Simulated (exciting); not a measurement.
```cif
data_structure
_symmetry_space_group_name_H-M 'P 1'
_symmetry_Int_Tables_number 1
_cell_length_a 3.2538
_cell_length_b 3.2538
_cell_length_c 2.6407
_cell_angle_alpha 90.000
_cell_angle_beta 90.000
_cell_angle_gamma 90.000
_cell_volume 27.96
loop_
_atom_site_label
_atom_site_type_symbol
_atom_site_fract_x
_atom_site_fract_y
_atom_site_fract_z
_atom_site_occupancy
Si1 Si 0.00000 0.00000 0.00000 1
Si2 Si 0.50000 0.50000 0.50000 1
```

Space group I4/mmm; a structure from a database of computed crystals, not necessarily the ambient phase.

Theory: Kohn-Sham DFT of a periodic cell, RPBE, all-electron LAPW+lo, shipped species files in exciting.

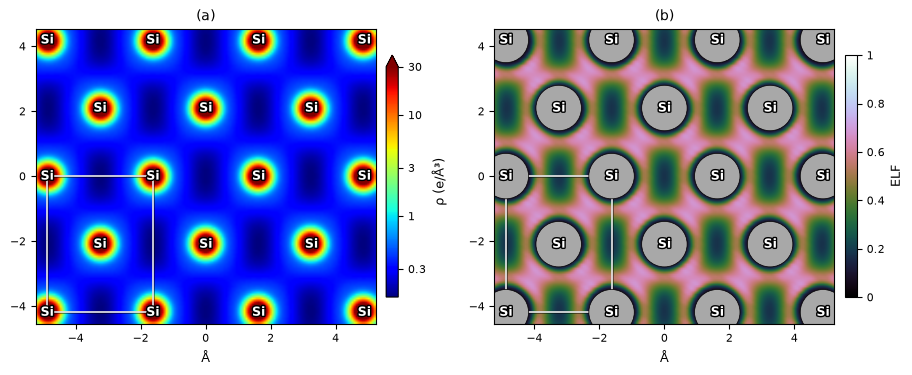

Si. (a) electron density; (b) electron localisation function on the (101̄) plane of the conventional cell. Grey discs cover the atomic cores in the ELF map.

Q: What does the map show?

A: The plane passes through Si nuclei.
Si–Si (2.65 Å): the density is about 0.32 e/Å³ at the midpoint; the ELF peaks at about 0.70 between the atoms.
Between the atoms the lowest density in this plane is 0.16 e/Å³.

Time and hardware: the RPBE single point behind this took 18 s (wall time) on one thread of Intel Xeon Platinum 8488C (Sapphire Rapids). The command was `OMP_NUM_THREADS=1 exciting_smp`. The host was shared with other jobs, which can slow a run.
